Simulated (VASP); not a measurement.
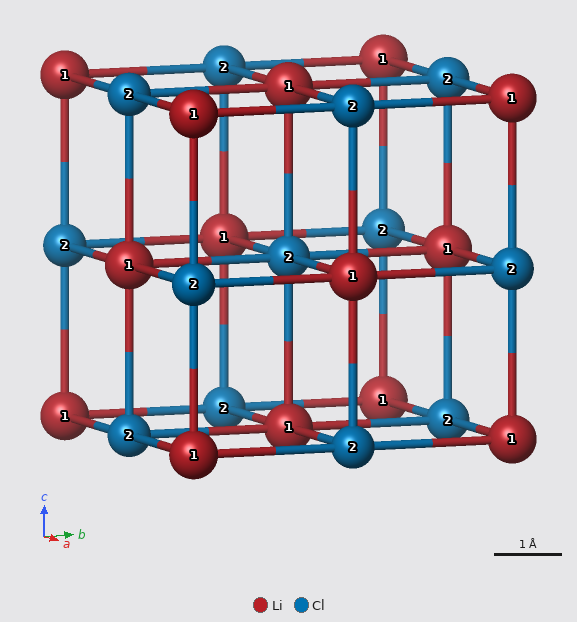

Figure 1. The structure as given in the input (ball-and-stick view of the cell 4 times as large as that of the calculation, set on its symmetry axes, seen slightly off an axis; atoms are numbered from 1 in the order of the input).

Geometry relaxation of LiCl

System: LiCl (2 atoms in the cell).
Method: Kohn-Sham DFT of a periodic cell, PBE, VASP PAW PBE potentials, minimal, no spin polarisation (VASP 6.6.1).

The structure derives from an entry of the Crystallography Open Database.

**INCAR**
```
SYSTEM = LiCl
PREC = Accurate ; ENCUT = 300
EDIFF = 1E-6 ; ISMEAR = 0
SIGMA = 0.03 ; LREAL = .FALSE.
LASPH = .TRUE. ; NELM = 80
ALGO = Normal ; ISIF = 3
LWAVE = .FALSE. ; LCHARG = .FALSE.
GGA = PE ; IBRION = 2
NSW = 90 ; EDIFFG = -0.01
```

**KPOINTS**
```
regular mesh
0
G
  5 5 5
  0 0 0
```

**POSCAR**
```
LiCl
1.0
    0.0000000000      2.5647700000      2.5647700000
    2.5647700000      0.0000000000      2.5647700000
    2.5647700000      2.5647700000      0.0000000000
Li Cl
1 1
Direct
    0.0000000000      0.0000000000      0.0000000000
    0.5000000000      0.5000000000      0.5000000000
```

Launched with:
```bash
cat potpaw_PBE.64/Li/POTCAR potpaw_PBE.64/Cl/POTCAR > POTCAR
mpirun -np 1 vasp_std > vasp.out
```

**OSZICAR**
```
N       E                     dE             d eps       ncg     rms          rms(c)
DAV:   1     0.140852317574E+02    0.14085E+02   -0.27203E+03   192   0.491E+02
DAV:   2    -0.699902489577E+01   -0.21084E+02   -0.19365E+02   224   0.894E+01
DAV:   3    -0.742664164877E+01   -0.42762E+00   -0.42762E+00   176   0.166E+01
DAV:   4    -0.742852391830E+01   -0.18823E-02   -0.18823E-02   264   0.116E+00
DAV:   5    -0.742852435233E+01   -0.43402E-06   -0.43402E-06   176   0.190E-02    0.222E+00
DAV:   6    -0.736419375157E+01    0.64331E-01   -0.20301E-01   160   0.251E+00    0.169E+00
DAV:   7    -0.736730120865E+01   -0.31075E-02   -0.52492E-02   184   0.142E+00    0.939E-01
DAV:   8    -0.737175276882E+01   -0.44516E-02   -0.56270E-03   176   0.660E-01    0.136E-01
DAV:   9    -0.737174524933E+01    0.75195E-05   -0.37243E-05   208   0.517E-02    0.716E-02
DAV:  10    -0.737180987594E+01   -0.64627E-04   -0.10569E-04   168   0.863E-02    0.508E-02
DAV:  11    -0.737180710086E+01    0.27751E-05   -0.98588E-06   176   0.175E-02    0.606E-03
DAV:  12    -0.737180722625E+01   -0.12539E-06   -0.57610E-07   112   0.528E-03
   1 F= -.73718072E+01 E0= -.73718072E+01  d E =-.737181E+01
       N       E                     dE             d eps       ncg     rms          rms(c)
DAV:   1    -0.737218428112E+01   -0.37718E-03   -0.65779E-03   160   0.578E-01    0.109E-01
DAV:   2    -0.737190382971E+01    0.28045E-03   -0.78741E-04   160   0.164E-01    0.292E-02
DAV:   3    -0.737187271335E+01    0.31116E-04   -0.15758E-04   168   0.752E-02    0.227E-02
DAV:   4    -0.737186856601E+01    0.41473E-05   -0.12839E-06   120   0.101E-02    0.393E-03
DAV:   5    -0.737186768473E+01    0.88128E-06   -0.32455E-07    80   0.398E-03
   2 F= -.73718677E+01 E0= -.73718677E+01  d E =-.604585E-04
```

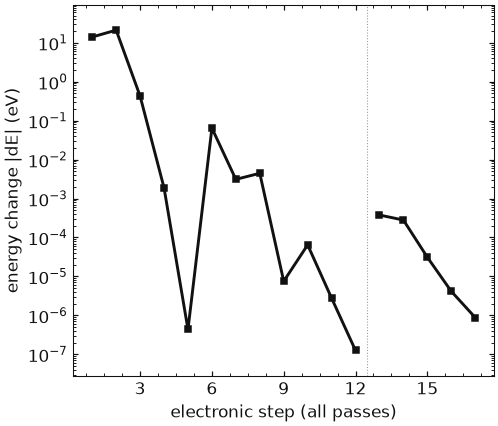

Figure 2. Convergence of the self-consistent field: energy change |dE| against the electronic step. Each stretch between dotted lines is the SCF of one geometry step of a relaxation. The 2 ionic steps take 5 to 12 electronic steps each. The density is held fixed in the first few steps, and dE rises again when its update begins.

**Parts of OUTCAR**
```
SYSTEM = LiCl
   PREC = Accurate
   ENCUT = 300
   EDIFF = 1E-6
   ISMEAR = 0
   LREAL = .FALSE.
   LASPH = .TRUE.
   NELM = 80
   ISIF = 3
   GGA = PE
   IBRION = 2
   NSW = 90
   EDIFFG = -0.01

 ion  position               nearest neighbor table
   1  0.000  0.000  0.000-   2 2.56   2 2.56   2 2.56   2 2.56   2 2.56   2 2.56
   2  0.500  0.500  0.500-   1 2.56   1 2.56   1 2.56   1 2.56   1 2.56   1 2.56

  LATTYP: Found a face centered cubic cell.
 ALAT       =     5.1295400000

  Lattice vectors:

 A1 = (   0.0000000000,   2.5647700000,   2.5647700000)
 A2 = (   2.5647700000,   0.0000000000,   2.5647700000)
 A3 = (   2.5647700000,   2.5647700000,   0.0000000000)

Analysis of symmetry for initial positions (statically):
=====================================================================
 Subroutine PRICEL returns:
 Original cell was already a primitive cell.

 Routine SETGRP: Setting up the symmetry group for a
 face centered cubic supercell.

 Subroutine GETGRP returns: Found 48 space group operations
 (whereof 48 operations were pure point group operations)
 out of a pool of 48 trial point group operations.

The static configuration has the point symmetry O_h .

Analysis of symmetry for dynamics (positions and initial velocities):
=====================================================================
 Subroutine PRICEL returns:
 Original cell was already a primitive cell.

 Routine SETGRP: Setting up the symmetry group for a
 face centered cubic supercell.

 Subroutine GETGRP returns: Found 48 space group operations
 (whereof 48 operations were pure point group operations)
 out of a pool of 48 trial point group operations.

The dynamic configuration has the point symmetry O_h .

 Subroutine INISYM returns: Found 48 space group operations
 (whereof 48 operations are pure point group operations),
 and found     1 'primitive' translations

----------------------------------------------------------------------------------------

                                     Primitive cell

  volume of cell :      33.7423

  direct lattice vectors                    reciprocal lattice vectors
     0.000000000  2.564770000  2.564770000    -0.194949255  0.194949255  0.194949255
     2.564770000  0.000000000  2.564770000     0.194949255 -0.194949255  0.194949255
     2.564770000  2.564770000  0.000000000     0.194949255  0.194949255 -0.194949255

  length of vectors
     3.627132518  3.627132518  3.627132518     0.337662014  0.337662014  0.337662014

  position of ions in fractional coordinates (direct lattice)
     0.000000000  0.000000000  0.000000000
     0.500000000  0.500000000  0.500000000

  ion indices of the primitive-cell ions
   primitive index   ion index
                 1           1
                 2           2

----------------------------------------------------------------------------------------

 KPOINTS: regular mesh

Automatic generation of k-mesh.
 Grid dimensions read from file:
 generate k-points for:    5    5    5

 Generating k-lattice:

  Cartesian coordinates                     Fractional coordinates (reciprocal lattice)
    -0.038989851  0.038989851  0.038989851     0.200000000  0.000000000  0.000000000
     0.038989851 -0.038989851  0.038989851     0.000000000  0.200000000  0.000000000
     0.038989851  0.038989851 -0.038989851     0.000000000  0.000000000  0.200000000

  Length of vectors
     0.067532403  0.067532403  0.067532403

  Shift w.r.t. Gamma in fractional coordinates (k-lattice)
     0.000000000  0.000000000  0.000000000

 Subroutine IBZKPT returns following result:
 ===========================================

 Found     10 irreducible k-points:

 Following reciprocal coordinates:
            Coordinates               Weight
  0.000000  0.000000  0.000000      1.000000
  0.200000  0.000000  0.000000      8.000000
  0.400000  0.000000  0.000000      8.000000
  0.200000  0.200000  0.000000      6.000000
  0.400000  0.200000  0.000000     24.000000
 -0.400000  0.200000  0.000000     24.000000
 -0.200000  0.200000  0.000000     12.000000
  0.400000  0.400000  0.000000      6.000000
 -0.400000  0.400000  0.000000     12.000000
 -0.400000  0.400000  0.200000     24.000000
   k-points           NKPTS =     10   k-points in BZ     NKDIM =     10   number of bands    NBANDS=      8
   number of dos      NEDOS =    301   number of ions     NIONS =      2
   total plane-waves  NPLWV =   8000
   dimension x,y,z NGX =    20 NGY =   20 NGZ =   20
   dimension x,y,z NGXF=    40 NGYF=   40 NGZF=   40
   ions per type =               1   1
   NGX,Y,Z   is equivalent  to a cutoff of   9.17,  9.17,  9.17 a.u.
   NGXF,Y,Z  is equivalent  to a cutoff of  18.33, 18.33, 18.33 a.u.
 SYSTEM =  LiCl
   PREC   = accura    normal or accurate (medium, high low for compatibility)
   ISTART =      0    job   : 0-new  1-cont  2-samecut
   ICHARG =      2    charge: 1-file 2-atom 10-const
   ISPIN  =      1    spin polarized calculation?
   LNONCOLLINEAR =      F non collinear calculations
   LSORBIT =      F    spin-orbit coupling
   LASPH  =      T    aspherical Exc in radial PAW
   ENCUT  =  300.0 eV  22.05 Ry    4.70 a.u.   5.12  5.12  5.12*2*pi/ulx,y,z
   NELM   =     80;   NELMIN=  2; NELMDL= -5     # of ELM steps
   EDIFF  = 0.1E-05   stopping-criterion for ELM
   LREAL  =      F    real-space projection
   EDIFFG = -.1E-01   stopping-criterion for IOM
   NSW    =     90    number of steps for IOM
   IBRION =      2    ionic relax: 0-MD 1-quasi-New 2-CG
   NFREE  =      1    steps in history (QN), initial steepest desc. (CG)
   ISIF   =      3    stress and relaxation
   ISYM   =      2    0-nonsym 1-usesym 2-fastsym
   POTIM  = 0.5000    time-step for ionic-motion
   TEBEG  =    0.0;   TEEND  =   0.0 temperature during run
   PSTRESS=    0.0 pullay stress
   NELECT =       8.0000    total number of electrons
   NUPDOWN=      -1.0000    fix difference up-down
   EMIN   =  10.00;   EMAX   =-10.00  energy-range for DOS
   EFERMI =   0.00;   METHOD = LEGACY
   ISMEAR =     0;   SIGMA  =   0.03  broadening in eV -4-tet -1-fermi 0-gaus
   EFERMI_NEDOS =   21; number of points for ismear=-14 and -15
   IALGO  =     38    algorithm
   IMIX   =      4    mixing-type and parameters
     AMIX     =   0.40;   BMIX     =  1.00
     AMIX_MAG =   1.60;   BMIX_MAG =  1.00
  volume/ion in A,a.u.               =      16.87       113.85
  Fermi-wavevector in a.u.,A,eV,Ry     =   1.013242  1.914749 13.968541  1.026659
  Thomas-Fermi vector in A             =   2.146399
   LORBIT       =      0    0 simple, 1 ext, 2 COOP (PROOUT), +10 PAW based schemes
   GGA     = PE    functional components
   LHFCALC =     F    Hartree Fock is set to
   AEXX    =    0.0000 exact exchange contribution
   IVDW    =     0    specifies the selected vdW correction
   LEPSILON=     F    determine dielectric tensor
   LRPA    =     F    only Hartree local field effects (RPA)
 conjugate gradient relaxation of ions
 non-spin polarized calculation
 Gauss-broadening in eV      SIGMA  =   0.03
  energy-cutoff  :      300.00
  volume of cell :       33.74
 maximum number of plane-waves:       411
   NGX = 11   NGY = 11   NGZ = 11

--------------------------------------- Ionic step        1  -------------------------------------------

 number of electron       8.0000012 magnetization

 Free energy of the ion-electron system (eV)
  ---------------------------------------------------
  ext. energy  EPLUGINS =         0.00000000
  ---------------------------------------------------
  free energy    TOTEN  =        -7.37180723 eV

  energy without entropy =       -7.37180723  energy(sigma->0) =       -7.37180723

------------------------ aborting loop because EDIFF is reached ----------------------------------------

  FORCE on cell =-STRESS in cart. coord.  units (eV):
  Direction    XX          YY          ZZ          XY          YZ          ZX
  --------------------------------------------------------------------------------------
  -------------------------------------------------------------------------------------
  Total        0.0350796      0.0350796      0.0350796      0.0000000      0.0000000     -0.0000000
  in kB        1.6656738      1.6656738      1.6656738      0.0000000      0.0000000     -0.0000000
  external PRESSURE =       1.6656738 kB  Pullay stress =       0.0000000 kB

 VOLUME and BASIS-vectors are now :
 -----------------------------------------------------------------------------
  energy-cutoff  :      300.00
  volume of cell :       33.74
      direct lattice vectors                 reciprocal lattice vectors
     0.000000000  2.564770000  2.564770000    -0.194949255  0.194949255  0.194949255
     2.564770000  0.000000000  2.564770000     0.194949255 -0.194949255  0.194949255
     2.564770000  2.564770000  0.000000000     0.194949255  0.194949255 -0.194949255

 POSITION                                       TOTAL-FORCE (eV/Angst)
 -----------------------------------------------------------------------------------
      0.00000      0.00000      0.00000         0.000000     -0.000000     -0.000000
      2.56477      2.56477      2.56477        -0.000000      0.000000      0.000000
 -----------------------------------------------------------------------------------
    total drift:                                0.000000      0.000000      0.000000

  FREE ENERGIE OF THE ION-ELECTRON SYSTEM (eV)
  ---------------------------------------------------
  free  energy   TOTEN  =        -7.3718072262 eV

  energy  without entropy=       -7.3718072262  energy(sigma->0) =       -7.37180723

--------------------------------------- Ionic step        2  -------------------------------------------

 number of electron       8.0000012 magnetization

 Free energy of the ion-electron system (eV)
  ---------------------------------------------------
  ext. energy  EPLUGINS =         0.00000000
  ---------------------------------------------------
  free energy    TOTEN  =        -7.37186768 eV

  energy without entropy =       -7.37186768  energy(sigma->0) =       -7.37186768

 E-fermi :   0.5760     XC(G=0):  -8.5475     alpha+bet : -9.9062

 val. band max:        0.4222881327   @ k =   0.0000   0.0000   0.0000
 cond. band min:       6.7334177447   @ k =   0.0000   0.0000   0.0000
 fundamental gap:      6.3111296121
 Fermi energy:         0.5759963115

 k-point     1 :       0.0000    0.0000    0.0000
  band No.  band energies     occupation
      1     -12.9754      2.00000
      2       0.4223      2.00000
      3       0.4223      2.00000
      4       0.4223      2.00000
      5       6.7334      0.00000
      6      12.3761      0.00000
      7      12.3761      0.00000
      8      12.3761      0.00000

 k-point     2 :       0.2000    0.0000    0.0000
  band No.  band energies     occupation
      1     -12.7921      2.00000
      2      -0.7213      2.00000
      3       0.3286      2.00000
      4       0.3286      2.00000
      5       7.5608      0.00000
      6      11.2676      0.00000
      7      11.6111      0.00000
      8      11.6111      0.00000

 k-point     3 :       0.4000    0.0000    0.0000
  band No.  band energies     occupation
      1     -12.4635      2.00000
      2      -2.1635      2.00000
      3       0.1894      2.00000
      4       0.1894      2.00000
      5       7.3038      0.00000
      6      10.1308      0.00000
      7      10.1308      0.00000
      8      12.8225      0.00000

 k-point     4 :       0.2000    0.2000    0.0000
  band No.  band energies     occupation
      1     -12.7265      2.00000
      2      -0.6429      2.00000
      3       0.0090      2.00000
      4       0.0090      2.00000
      5       8.3630      0.00000
      6      10.5105      0.00000
      7      10.6347      0.00000
      8      12.6942      0.00000

 k-point     5 :       0.4000    0.2000    0.0000
  band No.  band energies     occupation
      1     -12.4322      2.00000
      2      -1.7794      2.00000
      3      -0.3859      2.00000
      4      -0.1933      2.00000
      5       8.6994      0.00000
      6       9.8251      0.00000
      7      10.8033      0.00000
      8      11.7729      0.00000

 k-point     6 :      -0.4000    0.2000    0.0000
  band No.  band energies     occupation
      1     -12.3115      2.00000
      2      -2.1143      2.00000
      3      -0.8283      2.00000
      4      -0.0280      2.00000
      5       8.3275      0.00000
      6      10.0664      0.00000
      7      10.6968      0.00000
      8      12.2760      0.00000

 k-point     7 :      -0.2000    0.2000    0.0000
  band No.  band energies     occupation
      1     -12.5506      2.00000
      2      -1.3901      2.00000
      3      -0.5463      2.00000
      4       0.3018      2.00000
      5       8.4432      0.00000
      6      10.5117      0.00000
      7      10.7167      0.00000
      8      11.2407      0.00000

 k-point     8 :       0.4000    0.4000    0.0000
  band No.  band energies     occupation
      1     -12.2542      2.00000
      2      -2.1944      2.00000
      3      -0.5789      2.00000
      4      -0.5789      2.00000
      5       8.4769      0.00000
      6       8.9367      0.00000
      7      12.0234      0.00000
      8      14.1025      0.00000

 k-point     9 :      -0.4000    0.4000    0.0000
  band No.  band energies     occupation
      1     -12.1757      2.00000
      2      -2.1885      2.00000
      3      -1.1663      2.00000
      4      -0.4922      2.00000
      5       8.4728      0.00000
      6       9.8555      0.00000
      7      12.1613      0.00000
      8      12.7126      0.00000

 k-point    10 :      -0.4000    0.4000    0.2000
  band No.  band energies     occupation
      1     -12.2292      2.00000
      2      -1.8934      2.00000
      3      -1.2926      2.00000
      4      -0.4373      2.00000
      5       9.6361      0.00000
      6      10.0420      0.00000
      7      10.2993      0.00000
      8      12.1504      0.00000

------------------------ aborting loop because EDIFF is reached ----------------------------------------

  FORCE on cell =-STRESS in cart. coord.  units (eV):
  Direction    XX          YY          ZZ          XY          YZ          ZX
  --------------------------------------------------------------------------------------
  -------------------------------------------------------------------------------------
  Total        0.0143555      0.0143555      0.0143555      0.0000000      0.0000000     -0.0000000
  in kB        0.6799113      0.6799113      0.6799113      0.0000000      0.0000000     -0.0000000
  external PRESSURE =       0.6799113 kB  Pullay stress =       0.0000000 kB

 VOLUME and BASIS-vectors are now :
 -----------------------------------------------------------------------------
  energy-cutoff  :      300.00
  volume of cell :       33.83
      direct lattice vectors                 reciprocal lattice vectors
     0.000000000  2.566940223  2.566940223    -0.194784435  0.194784435  0.194784435
     2.566940223  0.000000000  2.566940223     0.194784435 -0.194784435  0.194784435
     2.566940223  2.566940223 -0.000000000     0.194784435  0.194784435 -0.194784435

 POSITION                                       TOTAL-FORCE (eV/Angst)
 -----------------------------------------------------------------------------------
      0.00000      2.56694      2.56694        -0.000000      0.000000     -0.000000
      2.56694      2.56694      2.56694         0.000000     -0.000000      0.000000
 -----------------------------------------------------------------------------------
    total drift:                                0.000000      0.000000      0.000000

  FREE ENERGIE OF THE ION-ELECTRON SYSTEM (eV)
  ---------------------------------------------------
  free  energy   TOTEN  =        -7.3718676847 eV

  energy  without entropy=       -7.3718676847  energy(sigma->0) =       -7.37186768

 reached required accuracy - stopping structural energy minimisation
```

**CONTCAR**
```
LiCl
   1.00000000000000
     0.0000000000000000    2.5669402225685656    2.5669402225685656
     2.5669402225685656    0.0000000000000000    2.5669402225685656
     2.5669402225685656    2.5669402225685656   -0.0000000000000000
  Li              Cl
     1     1
Direct
     1.0000000000000000    0.0000000000000000    0.0000000000000000
     0.5000000000000000    0.5000000000000000    0.5000000000000000

  0.00000000E+00  0.00000000E+00  0.00000000E+00
  0.00000000E+00  0.00000000E+00  0.00000000E+00
```

**Trajectory as extended XYZ (Å, eV, eV/Å), 2 frames, from step=0 to step=1**
```
2
Lattice="0.0000 2.5648 2.5648 2.5648 0.0000 2.5648 2.5648 2.5648 0.0000" Properties=species:S:1:pos:R:3:forces:R:3 step=0 energy=-7.37181
Li    0.0000    0.0000    0.0000    0.0000   0.0000   0.0000
Cl    2.5648    2.5648    2.5648    0.0000   0.0000   0.0000
2
Lattice="0.0000 2.5669 2.5669 2.5669 0.0000 2.5669 2.5669 2.5669 -0.0000" Properties=species:S:1:pos:R:3:forces:R:3 step=1 energy=-7.37187
Li    0.0000    2.5669    2.5669    0.0000   0.0000   0.0000
Cl    2.5669    2.5669    2.5669    0.0000   0.0000   0.0000
```

**Results in brief**

```tsv
quantity	value
outcome	converged
space group (tolerance 0.01 Å)	Fm-3m (225)
electrons treated	8
free energy	−7.3719 eV
Fermi energy	0.576 eV
gap on the k-point mesh	6.31 eV
pressure	0.07 GPa
final volume	33.83 Å³
largest force (length of the vector) at the end	under 0.001 eV/Å
final cell	a = 3.630 Å, b = 3.630 Å, c = 3.630 Å, α = 60.00°, β = 60.00°, γ = 60.00°
hardware	1 thread of Intel Xeon (Emerald Rapids), 450 GiB of memory available, shared host
wall time	10 s (CPU time 3 s; the host was busy)
peak memory	0.11 GiB
```
